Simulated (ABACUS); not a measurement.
Single-point calculation at one volume of an equation of state, with input and output: W (part 1 of 2)

The run: single-point calculation at one volume of an equation of state of W (Im-3m, 1 atom in the cell). Method and program: Kohn-Sham DFT of a periodic cell, LDA, PseudoDojo NC SR 0.4.1 LDA stringent, no spin polarisation (ABACUS 3.10.1).

The structure derives from an entry of the Crystallography Open Database. It belongs to a series of runs on one base structure; here: volume scaled by 1.06.

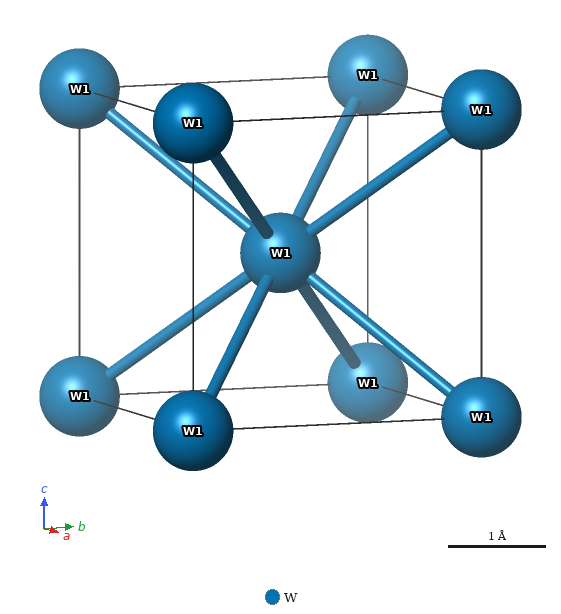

*The structure as given in the input (ball-and-stick view of the cell 2 times as large as that of the calculation, set on its symmetry axes, seen slightly off an axis; atoms are numbered from 1 in the order of the input).*

Near neighbours in the crystal (not all of them lie inside the picture): W has 8 W at 2.79 Å.

Input file:
```
INPUT_PARAMETERS
suffix              W
calculation         scf
basis_type          lcao
pseudo_dir          ./
orbital_dir         ./
latname             bcc
symmetry            1
dft_functional      pz
ecutwfc             124
pseudo_rcut         10
nspin               1
nbands              18
ks_solver           genelpa
smearing_method     fd
smearing_sigma      0.00367493
scf_thr             1e-07
scf_nmax            100
mixing_type         broyden
mixing_beta         0.7
cal_force           1
cal_stress          1
out_mul             1
```

File STRU:
```
ATOMIC_SPECIES
W 183.8400 W.upf

NUMERICAL_ORBITAL
W_confined-atom_7au_3s2p2d2f.orb

LATTICE_CONSTANT
6.0976898410

ATOMIC_POSITIONS
Direct

W
0.0
1
0.0000000000 0.0000000000 0.0000000000 1 1 1
```

File KPT:
```
K_POINTS
0
Gamma
11 11 11 0 0 0
```

Machine: 4 threads of Intel Xeon @ 2.90GHz (Ice Lake), 16 GiB of memory available, shared host.

Launch command:
```bash
OMP_NUM_THREADS=1 mpirun -np 4 abacus > log
```

What the program printed:
```
ABACUS v3.10.1

               Atomic-orbital Based Ab-initio Computation at UStc

 ------------------------------------------------------------------------------------

 READING GENERAL INFORMATION
                           global_out_dir = OUT.W/
                           global_in_card = INPUT
                               pseudo_dir = ./
                              orbital_dir = ./
                                    DSIZE = 4
                                    GSIZE = 1

 READING UNITCELL INFORMATION
                                    ntype = 1
                  lattice constant (Bohr) = 6.09769
              lattice constant (Angstrom) = 3.22676

 READING ATOM TYPE 1
                               atom label = W
                      L=0, number of zeta = 3
                      L=1, number of zeta = 2
                      L=2, number of zeta = 2
                      L=3, number of zeta = 2
             number of atom for this type = 1

                        TOTAL ATOM NUMBER = 1
DIRECT COORDINATES
    atom                   x                   y                   z     mag                  vx                  vy                  vz
taud_W1            0.0000000000        0.0000000000        0.0000000000  0.0000        0.0000000000        0.0000000000        0.0000000000

                          Volume (Bohr^3) = 113.362
                             Volume (A^3) = 16.7984

 Lattice vectors: (Cartesian coordinate: in unit of a_0)
                 +0.5                +0.5                +0.5
                 -0.5                +0.5                +0.5
                 -0.5                -0.5                +0.5
 Reciprocal vectors: (Cartesian coordinate: in unit of 2 pi/a_0)
                   +1                  -0                  +1
                   -1                  +1                  -0
                   +0                  -1                  +1
 The esolver type has been set to : ksdft_lcao

                PAO radial cut off (Bohr) = 10

 Read in pseudopotential file is W.upf
                     pseudopotential type = NC
          exchange-correlation functional = SLAPWNOGXNOGC
                 nonlocal core correction = 1
                        valence electrons = 28
                                     lmax = 3
                           number of zeta = 5
                     number of projectors = 8
                           L of projector = 0
                           L of projector = 0
                           L of projector = 1
                           L of projector = 1
                           L of projector = 2
                           L of projector = 2
                           L of projector = 3
                           L of projector = 3
 XC functional updated to : pz
          exchange-correlation functional = PZ
     initial pseudo atomic orbital number = 17

 SETUP THE ELECTRONS NUMBER
             electron number of element W = 28
       total electron number of element W = 28
            AUTOSET number of electrons:  = 28
                           occupied bands = 14
                                   NLOCAL = 33
                                   NBANDS = 18
                                   NBANDS = 18
                                   NLOCAL = 33

%%%%%%%%%%%%%%%%%%%%%%%%%%%%%%%%%%%%%%%%%%%%%%%%%%%%%%%%%%%%%%%%%%%%%%%%%%%%%%%%%%%%%%%%%%%%%%%%%%%%%%%%%%
 Warning: the number of valence electrons in pseudopotential > 6 for W: [Xe] 4f14 5d4 6s2
 Pseudopotentials with additional electrons can yield (more) accurate outcomes, but may be less efficient.
 If you're confident that your chosen pseudopotential is appropriate, you can safely ignore this warning.
%%%%%%%%%%%%%%%%%%%%%%%%%%%%%%%%%%%%%%%%%%%%%%%%%%%%%%%%%%%%%%%%%%%%%%%%%%%%%%%%%%%%%%%%%%%%%%%%%%%%%%%%%%

 SETUP THE PLANE WAVE BASIS
 energy cutoff for charge/potential (unit:Ry) = 496
            fft grid for charge/potential = [ 40, 40, 40 ]
                        fft grid division = [ 5, 5, 5 ]
        big fft grid for charge/potential = [ 8, 8, 8 ]
                                     nbxx = 128
                                     nrxx = 16000

 SETUP PLANE WAVES FOR CHARGE/POTENTIAL
                    number of plane waves = 21097
                         number of sticks = 1035

 PARALLEL PW FOR CHARGE/POTENTIAL
     PROC   COLUMNS(POT)             PW
        1            259           5275
        2            258           5274
        3            260           5274
        4            258           5274
 --------------- sum -------------------
        4           1035          21097
                            number of |g| = 212
                                  max |g| = 466
                                  min |g| = 6

----------- Double Check Mixing Parameters Begin ------------
mixing_type: broyden
mixing_beta: 0.7
mixing_gg0: 1
mixing_gg0_min: 0.1
mixing_ndim: 8
----------- Double Check Mixing Parameters End ------------

 LATTICE VECTORS: (CARTESIAN COORDINATE: IN UNIT OF A0)
                 +0.5                +0.5                +0.5
                 -0.5                +0.5                +0.5
                 -0.5                -0.5                +0.5
                       right hand lattice = 1
                                   NORM_A = 0.866025
                                   NORM_B = 0.866025
                                   NORM_C = 0.866025
                           ALPHA (DEGREE) = 70.5288
                           BETA  (DEGREE) = 109.471
                           GAMMA (DEGREE) = 70.5288

 The lattice vectors have been changed (STRU_SIMPLE.cif)

(for optimal symmetric configuration:)
                             BRAVAIS TYPE = 2
                     BRAVAIS LATTICE NAME = 02. Cubic I (body-centered)
                                    ibrav = 2
                                    IBRAV = 2
                                  BRAVAIS = BODY CENTERED CUBIC
                       LATTICE CONSTANT A = 1
Original cell was already a primitive cell.
                        ROTATION MATRICES = 48
              PURE POINT GROUP OPERATIONS = 48
                   SPACE GROUP OPERATIONS = 48
                              POINT GROUP = O_h
               POINT GROUP IN SPACE GROUP = O_h

 SETUP K-POINTS
                                    nspin = 1
                   Input type of k points = Monkhorst-Pack(Gamma)
                                   nkstot = 1331
                       right hand lattice = 1
(for reciprocal lattice: )
                             BRAVAIS TYPE = 3
                     BRAVAIS LATTICE NAME = 03. Cubic F (face-centered)
                                    ibrav = 3
                       right hand lattice = 1
(for k-lattice: )
                             BRAVAIS TYPE = 3
                     BRAVAIS LATTICE NAME = 03. Cubic F (face-centered)
                                    ibrav = 3
                       right hand lattice = 1
                        ROTATION MATRICES = 48
                               nkstot_ibz = 56
K-POINTS REDUCTION ACCORDING TO SYMMETRY
     IBZ    DIRECT_X    DIRECT_Y    DIRECT_Z  WEIGHT  ibz2bz
       1  0.00000000  0.00000000  0.00000000  0.0008       0
       2  0.09090909  0.09090909  0.00000000  0.0090       1
       3  0.18181818  0.18181818  0.00000000  0.0090       2
       4  0.27272727  0.27272727  0.00000000  0.0090       3
       5  0.36363636  0.36363636  0.00000000  0.0090       4
       6  0.45454545  0.45454545  0.00000000  0.0090       5
       7  0.09090909  0.18181818  0.09090909  0.0180      13
       8  0.18181818  0.27272727  0.09090909  0.0361      14
       9  0.27272727  0.36363636  0.09090909  0.0361      15
      10  0.36363636  0.45454545  0.09090909  0.0361      16
      11  0.45454545 -0.09090909  0.45454545  0.0180      17
      12  0.18181818  0.36363636  0.18181818  0.0180      26
      13  0.27272727  0.45454545  0.18181818  0.0361      27
      14  0.45454545 -0.18181818  0.36363636  0.0361      28
      15  0.45454545 -0.27272727  0.27272727  0.0180      39
      16  0.36363636 -0.27272727  0.36363636  0.0180      40
      17  0.09090909  0.09090909  0.09090909  0.0045     133
      18  0.18181818  0.18181818  0.09090909  0.0180     134
      19  0.27272727  0.27272727  0.09090909  0.0180     135
      20  0.36363636  0.36363636  0.09090909  0.0180     136
      21  0.45454545  0.45454545  0.09090909  0.0180     137
      22  0.18181818  0.27272727  0.18181818  0.0180     146
      23  0.27272727  0.36363636  0.18181818  0.0361     147
      24  0.36363636  0.45454545  0.18181818  0.0361     148
      25  0.45454545 -0.18181818  0.45454545  0.0180     149
      26  0.09090909  0.27272727  0.09090909  0.0060     155
      27  0.27272727  0.45454545  0.27272727  0.0180     159
      28  0.45454545 -0.27272727  0.36363636  0.0361     160
      29  0.18181818  0.36363636  0.09090909  0.0180     166
      30  0.36363636 -0.36363636  0.36363636  0.0060     172
[... 26 further k points ...]

                               nkstot now = 56
[... K-POINTS DIRECT COORDINATES: 56 rows ...]

           k-point number in this process = 56
       minimum distributed K point number = 56
[... stars of the k points ...]

[... K-POINTS CARTESIAN COORDINATES: 56 rows ...]

[... K-POINTS DIRECT COORDINATES: 56 rows ...]

 SETUP PLANE WAVES FOR WAVE FUNCTIONS
     energy cutoff for wavefunc (unit:Ry) = 124
              fft grid for wave functions = [ 40, 40, 40 ]
                    number of plane waves = 3997
                         number of sticks = 341

 PARALLEL PW FOR WAVE FUNCTIONS
     PROC   COLUMNS(POT)             PW
        1             85            999
        2             85           1000
        3             85            999
        4             86            999
 --------------- sum -------------------
        4            341           3997

 SET NONLOCAL PSEUDOPOTENTIAL PROJECTORS
 max number of nonlocal projetors among all species is 8

 -------------------------------------------
 SELF-CONSISTENT
 -------------------------------------------

 SETUP SEARCHING RADIUS FOR PROGRAM TO SEARCH ADJACENT ATOMS
                  longest orb rcut (Bohr) = 7
   longest nonlocal projector rcut (Bohr) = 1.74
                     search radius (Bohr) = 17.5
              searching radius is (Bohr)) = 17.5
         searching radius unit is (Bohr)) = 6.1
                         PeriodicBoundary = 1
                        Radius(unit:lat0) = 2.87
                                   glayer = [ 6, 6, 6 ]
                             glayer_minus = [ 5, 5, 5 ]

Find the coordinate range of the input atom(unit:lat0).
                                  min_tau = [ -7.5, -7.5, -7.5 ]
                                  max_tau = [ 7.5, 7.5, 7.5 ]
                                BoxNumber = [ 11, 11, 11 ]

 SETUP EXTENDED REAL SPACE GRID FOR GRID INTEGRATION
                          real space grid = [ 40, 40, 40 ]
                 big cell numbers in grid = [ 8, 8, 8 ]
             meshcell numbers in big cell = [ 5, 5, 5 ]
                        extended fft grid = [ 13, 13, 13 ]
                dimension of extened grid = [ 35, 35, 35 ]
                            UnitCellTotal = 125
              Atom number in sub-FFT-grid = 1
    Local orbitals number in sub-FFT-grid = 33
                                ParaV.nnr = 43061
                                 init_chg = atomic

 LCAO ALGORITHM --------------- ION=   1  ELEC=   1--------------------------------

 Density error is 0.0310388893966
----------------------------------------------------------
     Energy           Rydberg                 eV
----------------------------------------------------------
 E_KohnSham     -683.3256840060      -9297.1228922295
 E_Harris       -687.3304630022      -9351.6107058080
 E_Fermi        1.9761010686         26.8862343571
----------------------------------------------------------

 LCAO ALGORITHM --------------- ION=   1  ELEC=   2--------------------------------

 Density error is 0.00680864811534
----------------------------------------------------------
     Energy           Rydberg                 eV
----------------------------------------------------------
 E_KohnSham     -683.3326621068      -9297.2178341613
 E_Harris       -682.9181955222      -9291.5787269801
 E_Fermi        1.9429378670         26.4350258506
----------------------------------------------------------

 LCAO ALGORITHM --------------- ION=   1  ELEC=   3--------------------------------

 Density error is 0.0016019260467
----------------------------------------------------------
     Energy           Rydberg                 eV
----------------------------------------------------------
 E_KohnSham     -683.3327510805      -9297.2190447100
 E_Harris       -683.4558362665      -9298.8937045795
 E_Fermi        1.9453876686         26.4683571119
----------------------------------------------------------
```
